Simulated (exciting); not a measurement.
# The Be K absorption edge of Be₃N₂: the core exciton

Be₃N₂ in the trigonal space group R3m; a = 2.840 Å and c = 14.599 Å. The absorbing Be atom has four N at 1.68 to 1.78 Å as nearest neighbours. The all-electron program exciting solved the Bethe–Salpeter equation for the Be K edge on LDA bands, with 15 empty bands on 4 × 4 × 4 k-points and a Lorentzian half width of 0.45 eV. The curves differ in how much of the interaction between the excited electron and the core hole they keep.

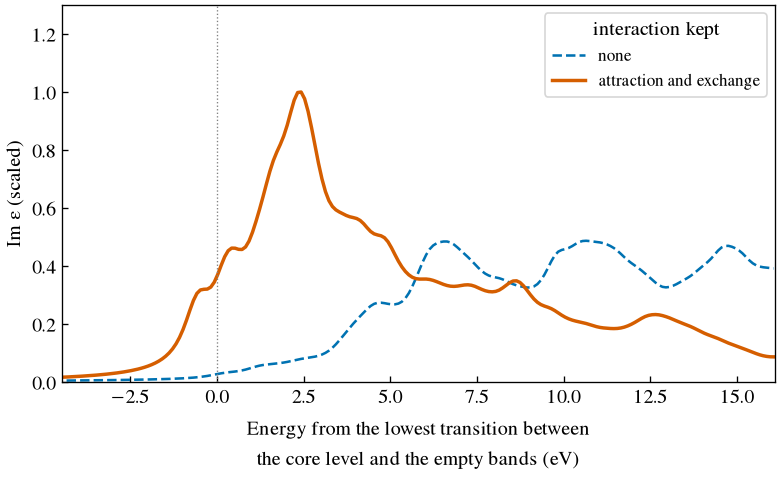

Of the absorption drawn, the part below 3 eV rises from 4 to 39 %: the attraction between the electron and the hole moves weight down. The first bright line lies 0.7 eV below the plot's zero: there the electron is bound to the core hole, though the broadening merges the line with its neighbours. On 64 k-points such energies aren't converged. With 64 k-points the small features at higher energy aren't all real. The computed onset is no measured edge energy, so only energy differences are shown. The crystal has three inequivalent Be sites; this is one of them. Whether Be₃N₂ takes this structure at room conditions isn't tested here.

Measured cost of the runs behind these results (exciting, LDA, LAPW, Be3N2, 5 atoms), on shared hosts:

| run | k-mesh | empty bands | hardware | wall time |
| --- | --- | --- | --- | --- |
| SCF | 5×5×5 | – | 2 MPI ranks of Arm Neoverse N1 | 1.9 min |
| core-level BSE, from stored matrix elements | 4×4×4 | 15 | 2 MPI ranks of Arm Neoverse N1 | 18 min |
| independent-particle core spectrum, from stored matrix elements | 4×4×4 | 15 | 2 threads of Arm Neoverse N1 | 1.5 s |

Each time is that of one step. Some steps read the files of earlier runs, which need not all be listed here.
